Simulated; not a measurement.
**From HSE06 to G0W0: SiC (P6_3mc)**

How far does one-shot GW move the HSE06 gap of SiC (P6_3mc)?

Main program and level: unnamed code; HSE06, then G0W0 on it, plane waves, PAW.

**What was measured.**

- Gap 3.33 eV: band gap at cryogenic temperature; bulk crystal (literature value) (quoted in “Silicon carbide diodes for neutron detection”, 2020, arxiv:2009.14696).

### 1. The structure

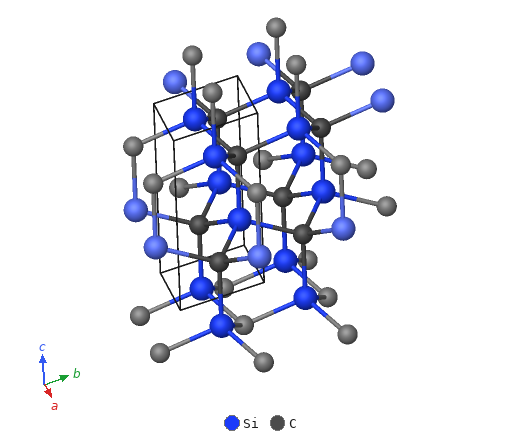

Start, viewed slightly off an axis; silicon blue, carbon dark grey. 2×2×1 cells are drawn. Some periodic images of atoms are drawn too.

The cell and positions are those that the Materials Project relaxed with its own functionals (PBE, PBE+U or r2SCAN), kept fixed.

The logs state that the PAW files were generated under PBE.

### 2. The starting point: HSE06

HSE06 mixes in a quarter of exact exchange at short range.

This step: DFT, HSE06, plane waves, PAW; PAW set soft_1.

File input.yaml:

```yaml
crystal:
  lattice:
    - [3.0735139282, 0.0, 0.0]
    - [-1.5367569641, 2.6617411407, 0.0]
    - [0.0, 0.0, 5.04524771]
  atoms:
    - { symbol: Si, position: [0.33333333, 0.66666667, 0.4996024] }
    - { symbol: Si, position: [0.66666667, 0.33333333, 0.9996024] }
    - { symbol: C, position: [0.33333333, 0.66666667, 0.8753976] }
    - { symbol: C, position: [0.66666667, 0.33333333, 0.3753976] }
kpoints:
  mp_grid: { grid: [6, 6, 4] }
  band_path:
    path:
      - [0.0, 0.0, 0.0]
      - [0.5, 0.0, 0.0]
      - [0.33333333, 0.33333333, 0.0]
      - [0.0, 0.0, 0.5]
      - [0.5, 0.0, 0.5]
      - [0.33333333, 0.33333333, 0.5]
    npoints: 1
hamiltonian:
  xc: hse06
  pseudopotentials: { kind: paw, paw: { folder: soft_1 } }
scf:
  occupations: { method: fixed }
  n_extra_bands: 5
output:
  eigenvalues: true
```

Launch:

```console
$ dft run input.yaml --threads 3 --pin off --max-ram 92160MiB --backend cuda --events-out ev --progress --plain --runs-dir out --devices 1 --max-vram 13GiB
```

Numbers of over 12 decimals in the logs are rounded to 6 here.

What it wrote:

```text
scf.n_extra_bands = 5 over 8 filled bands (N_el = 16.0): the run solves 13 bands
GPUs: using 1 of 1 available (devices: 1).
Engine: dft, x86_64-unknown-linux-gnu
Pseudopotentials: kind: paw
Pseudopotential: Si, paw, valence charge 4, recommended cutoff 420 eV (normal), soft_1/Si.paw
Pseudopotential: C, paw, valence charge 4, recommended cutoff 420 eV (normal), soft_1/C.paw
Functional definition: HSE06
  parameter a = 0.25
  parameter omega = 0.11/bohr
  exchange = pbe_x - a*pbe_x_sr(omega) + a*exact_x_sr(omega)
  correlation = pbe_c
davidson cushion auto → on  (no smearing: the cushion is to keep the highest requested band from converging to the state above it; pin scf.eigensolver.cushion to override)
device memory: the entry about to start is reckoned to put 0.5 GiB on a device that reports 58.4 GiB free (of which the cap on the GPU budget leaves the run 13.0 GiB)
GPU FFT provider: cuFFT
GPU libraries: cuBLAS 13.8.2, cuFFT 12.4.0, cuSOLVER 12.3.4
Crystal: 4 atoms, lattice volume = 41.275 Å³
Basis set: ecut = 420 eV, 785 PW (Γ)
Bands: 13, of which v1, the nominal top of the filled ones, is band 8 counted from 1 (7 counted from 0)
Symmetry: 12 space group operations
Space group: P63mc (ITA 186), of the structure as read, at distance tolerance 3.5e-5 Å
k-points: 21 of 144 (time reversal used)
Non-local potential: Si, projectors of the file, l = 0: 2, l = 1: 2, l = 2: 1
Non-local potential: C, projectors of the file, l = 0: 2, l = 1: 2, l = 2: 1
PAW form: soft (Blöchl's): semilocal exchange-correlation on the pseudo side does not see the compensation charge
PAW frozen core: Si, regenerated for the run's functional, and the local potential with it (the file was generated under x = pbe(κ = 0.804, μ = 0.219515), c = pbe(β = 0.066725))
PAW frozen core: C, regenerated for the run's functional, and the local potential with it (the file was generated under x = pbe(κ = 0.804, μ = 0.219515), c = pbe(β = 0.066725))
PAW one-centre angular grid: Si, 110 points (default); XC on 64 Gauss nodes
PAW one-centre angular grid: C, 110 points (default); XC on 64 Gauss nodes
Initial density: superposition of atomic densities (chi_scale 0.1, normalization cell, long waves kept (reshape's long-wave potential 0.00 eV rms))
Initial wavefunctions: pseudopotential atomic-orbital guess
GPU buffer pool allocated for 20736 grid points (all kernels)
GPU transforms: local potential and band sums: pruned to the plane-wave sphere, on 24×24×36
Functional: x = pbe(κ = 0.804, μ = 0.219515), c = pbe(β = 0.066725), warm-up for x = pbe(κ = 0.804, μ = 0.219515) + 0.25 (exact − pbe) at short range (hse, ω = 0.207870 Å⁻¹), c = pbe(β = 0.066725); HSE06 as pw.x's `hse` composes it (authors' and Libxc's form: `xc: wpbeh`)
SCF iter   1: F=—  HF=-1777.328150 eV  |F-HF|=—  |Δ(HF+E_count)|=         —  Δρ=1.40e-1  dr2=9.81e0  ethr=1.00e-1  ⟨swp⟩=4.3  Hψ=1071  notcnv=0
preconditioner: auto → none  [insulator: Δε(μ)=4.368 eV  Ē_g=13.330 eV  n_scr=2 (ndim 8)  ℏωp=23.1 eV  f_vac=0.000]
iter 2 solved again at ethr=3.62e-3 eV; its pass at ethr=6.13e-2 eV (dr2=5.80e-1 eV) is discarded
SCF iter   2: F=—  HF=-1774.437469 eV  |F-HF|=—  |Δ(HF+E_count)|=    2.89e0  Δρ=4.87e-2  dr2=5.92e-1  ethr=3.62e-3  ⟨swp⟩=3.2  Hψ=1395  notcnv=0  defer=1
SCF iter   3: F=—  HF=-1774.289719 eV  |F-HF|=—  |Δ(HF+E_count)|=   1.48e-1  Δρ=2.01e-2  dr2=8.34e-2  ethr=3.62e-3  ⟨swp⟩=2.0  Hψ=630  notcnv=0
SCF iter   4: F=—  HF=-1774.289380 eV  |F-HF|=—  |Δ(HF+E_count)|=   3.39e-4  Δρ=2.27e-3  dr2=2.58e-3  ethr=5.21e-4  ⟨swp⟩=3.1  Hψ=677  notcnv=0  defer=1
SCF iter   5: F=-1774.288747 eV  HF=-1774.288752 eV  |F-HF|=5.00e-6  |Δ(HF+E_count)|=   6.28e-4  Δρ=1.76e-4  dr2=1.11e-5  ethr=1.62e-5  ⟨swp⟩=4.0  Hψ=866  notcnv=0  defer=1
SCF 1 stopped early in 5 iterations: F = -1774.288747 eV  dr2 = 1.11e-5
  greatest PAW one-centre occupation: 0.647 electrons in one spin orbital (limit 2), on the C atom at site 3 (counted from 0), in its partial waves of l = 0
device memory: the entry about to start is reckoned to put 1.2 GiB on a device that reports 57.8 GiB free (of which the cap on the GPU budget leaves the run 13.0 GiB)
GPU FFT provider: cuFFT
GPU libraries: cuBLAS 13.8.2, cuFFT 12.4.0, cuSOLVER 12.3.4
Initial density: handed on by an earlier stage of this run
Initial wavefunctions: those handed on with the density
GPU buffer pool allocated for 20736 grid points (all kernels)
GPU transforms: local potential and band sums: pruned to the plane-wave sphere, on 24×24×36
Functional: x = pbe(κ = 0.804, μ = 0.219515) + 0.25 (exact − pbe) at short range (hse, ω = 0.207870 Å⁻¹), c = pbe(β = 0.066725); HSE06 as pw.x's `hse` composes it (authors' and Libxc's form: `xc: wpbeh`)
Exchange kernel: α = 0.2500, screened, ω = 0.2079 Å⁻¹, Wigner–Seitz truncation, v(0) = 1043.0401 eV·Å³, q-mesh 6×6×4, nearest image of the exchange supercell L = 18.44 Å, pair-density grid 15×15×24, without the augmentation charges, whose exchange is taken in its separable form by FFT convolution over the k-point mesh (sized by the pseudopotential files, 18×18×36 at the most), smooth part of the exact exchange by density-matrix convolution in up to 1.58 GiB of GPU memory as planned if the GPU has room (build and FFT work areas not counted)
Frozen-core exchange: fock
SCF iter   1: F=—  HF=-1775.567442 eV  |F-HF|=—  |Δ(HF+E_count)|=         —  Δρ=5.64e-3  dr2=7.85e-3  ethr=6.94e-7  ⟨swp⟩=8.2  Hψ=1760  notcnv=0
preconditioner: auto → none  [insulator: Δε(μ)=3.125 eV  Ē_g=14.321 eV  n_scr=2 (ndim 8)  ℏωp=23.1 eV  f_vac=0.000]
SCF iter   2: F=—  HF=-1775.565051 eV  |F-HF|=—  |Δ(HF+E_count)|=   2.39e-3  Δρ=3.27e-3  dr2=4.23e-3  ethr=6.94e-7  ⟨swp⟩=4.7  Hψ=1194  notcnv=0
SCF iter   3: F=—  HF=-1775.563762 eV  |F-HF|=—  |Δ(HF+E_count)|=   1.29e-3  Δρ=5.75e-4  dr2=5.41e-4  ethr=6.94e-7  ⟨swp⟩=4.2  Hψ=1131  notcnv=0
SCF iter   4: F=—  HF=-1775.568619 eV  |F-HF|=—  |Δ(HF+E_count)|=   4.86e-3  Δρ=6.17e-4  dr2=1.69e-4  ethr=5.30e-7  ⟨swp⟩=4.8  Hψ=1190  notcnv=0  defer=1
SCF iter   5: F=—  HF=-1775.568560 eV  |F-HF|=—  |Δ(HF+E_count)|=   5.85e-5  Δρ=7.58e-5  dr2=7.68e-6  ethr=5.30e-7  ⟨swp⟩=3.0  Hψ=724  notcnv=0
SCF iter   6: F=-1775.568614 eV  HF=-1775.568614 eV  |F-HF|=3.94e-7  |Δ(HF+E_count)|=   5.41e-5  Δρ=6.77e-5  dr2=1.10e-6  ethr=1.68e-8  ⟨swp⟩=4.6  Hψ=1142  notcnv=0
SCF 2 stopped early in 6 iterations: F = -1775.568614 eV  dr2 = 1.10e-6
  greatest PAW one-centre occupation: 0.648 electrons in one spin orbital (limit 2), on the C atom at site 3 (counted from 0), in its partial waves of l = 0
hybrid outer 1: dexx = +5.199e-3 eV, tail = 6.69e-6 eV
GPU FFT provider: cuFFT
GPU libraries: cuBLAS 13.8.2, cuFFT 12.4.0, cuSOLVER 12.3.4
GPU buffer pool allocated for 20736 grid points (all kernels)
GPU transforms: local potential and band sums: pruned to the plane-wave sphere, on 24×24×36
Exchange kernel: α = 0.2500, screened, ω = 0.2079 Å⁻¹, Wigner–Seitz truncation, v(0) = 1043.0401 eV·Å³, q-mesh 6×6×4, nearest image of the exchange supercell L = 18.44 Å, pair-density grid 15×15×24, without the augmentation charges, whose exchange is taken in its separable form by FFT convolution over the k-point mesh (sized by the pseudopotential files, 18×18×36 at the most), smooth part of the exact exchange by density-matrix convolution in up to 1.58 GiB of GPU memory as planned if the GPU has room (build and FFT work areas not counted)
Frozen-core exchange: fock
SCF iter   1: F=—  HF=-1775.568578 eV  |F-HF|=—  |Δ(HF+E_count)|=         —  Δρ=3.20e-5  dr2=3.89e-7  ethr=2.09e-7  ⟨swp⟩=2.7  Hψ=655  notcnv=0
preconditioner: auto → none  [insulator: Δε(μ)=3.157 eV  Ē_g=14.329 eV  n_scr=2 (ndim 8)  ℏωp=23.1 eV  f_vac=0.000]
iter 2 solved again at ethr=4.68e-11 eV; its pass at ethr=2.17e-9 eV (dr2=7.49e-9 eV) is discarded
SCF iter   2: F=-1775.568578 eV  HF=-1775.568578 eV  |F-HF|=1.64e-9  |Δ(HF+E_count)|=   2.34e-8  Δρ=8.10e-6  dr2=1.23e-8  ethr=4.68e-11  ⟨swp⟩=2.7  Hψ=1651  notcnv=0
SCF 3 converged in 2 iterations: F = -1775.568578 eV  dr2 = 1.23e-8
hybrid outer 2: dexx = +5.995e-8 eV, tail = 2.85e-8 eV, Δε = 1.04e-3 eV (about 8.81e-5 eV left of the loop's levels)
device memory: the entry about to start is reckoned to put 0.3 GiB on a device that reports 59.4 GiB free (of which the cap on the GPU budget leaves the run 13.0 GiB)
NSCF: frozen V_eff on 6 k-points
hybrid SCF converged: 2 outer / 8 inner (+5 warm-up), last move |dexx| = 6.00e-8 eV, tail = 2.85e-8 eV
Stability not checked: this state was not tested for a lower state beside it, because the functional holds exact exchange (a hybrid, or Hartree-Fock), whose exchange loop this test does not read (fock_operator; see scf.lower_state_search)
Free energy (F): -1775.568578 eV
Frozen-core exchange: fock
Harris-Foulkes:  -1775.568578 eV  (|F-HF|=1.64e-9)
Internal energy: -1775.568578 eV  (E = F + TS)
E sigma→0 (E₀):  -1775.568578 eV
Fermi energy:    9.076456 eV
--- Per-component energies (eV) ---
  E_band       = 38.766151
  E_kinetic    = 267.380565
  E_local      = -190.765270  (includes V_loc(G=0)·N_el)
  E_nonlocal   = 88.184512
  E_hartree    = 64.741125
  E_xc         = -171.924968
  E_vxc        = -175.954189  (∫ρ·V_xc dr)
  E_exx        = -30.445041  (= α·E_x^exact, valence–valence)
  E_paw        = -1233.341284  (= ΣΔE_a)
  E_vpaw       = -18.672149  (= ΣTr[D̂ρ^β])
  E_aug_tail   = 0.000106  (compensation charges beyond the density's cutoff)
  E_ewald      = -569.245654
  E_core_change = -0.152669  (= ΣΔE_core)
  E_smearing   = -0.000000  (= −TS)
  E_closure    = -0.000000  (closes the sum)
  Σ components = -1775.568578   (vs F -1775.568578, Δ=0.00e0)
--- Band table (eV; the first three rows and the last of 21) ---
  k-point 0: bands = [... 4 lower, 7.6178, 8.9592, 9.0765, 9.0765, 15.0568, 16.5536, 16.9863, 16.9863, ... 1 higher]
  k-point 1: bands = [... 4 lower, 7.8031, 7.8031, 8.8296, 8.8296, 15.3534, 17.1100, 17.1100, 17.3837, ... 1 higher]
  k-point 2: bands = [... 4 lower, 8.2858, 8.2858, 8.2858, 8.2858, 16.2055, 16.2055, 17.7069, 17.7069, ... 1 higher]
  k-point 20: bands = [... 4 lower, 2.9257, 2.9257, 7.1692, 7.1692, 15.2807, 15.2807, 16.2571, 16.2571, ... 1 higher]
```

The job ended after 13 s (1 × NVIDIA H100 80GB HBM3 (shared by 6 runs) with 3 threads of AMD EPYC 7R13 (Zen 3), shared host; peak memory 1.2 GiB).

Reading the cycles: dr2 is the Hartree energy of the density residual (eV), the measure of convergence; HF is the Harris–Foulkes estimate of the energy, which meets the free energy F at convergence.

This step gave:

- gap: 3.158 eV
- valence top at: Γ
- conduction bottom at: K
- least direct gap: 5.067 eV
- exact-exchange fraction: 0.25

Over mesh and listed points the gap is 3.158 eV, from k = Γ to k = (0.333, 0.333, 0.000). The least direct gap found is 5.067 eV, at k = (0.500, 0.000, 0.000).

(Part 1 of 2 ends here.)

[Paths, hosts, dates, memory and timing lines, banners, echoed tables and standing remarks are left out of the program output.]

[Logs are printed without paths, hosts, clocks, repeated set-up lines and the standing remarks that a program may print on its own settings, such as how far it seeks lower states.]

[Runs of the session that timed out or met a known fault of the program may be left out.]

[Cells called generated may have been cut or substituted from an entry of the Crystallography Open Database or the Materials Project.]

[Hosts, paths, dates, database ids (printed as entryN), source tags and the programs' standing remarks are cut or masked in the printed files.]

[Where an RPA ε∞ is given, it is that of the G0W0 mesh and is not shown converged in it. Names of k-points follow the symmetry that the program found, which can be lower than the space group named. Band edges on a path are those of the sampled points; other points can move an edge, and change direct to indirect where valleys lie close.]

[Hybrid gaps are those of their k-mesh and are not shown converged in it.]
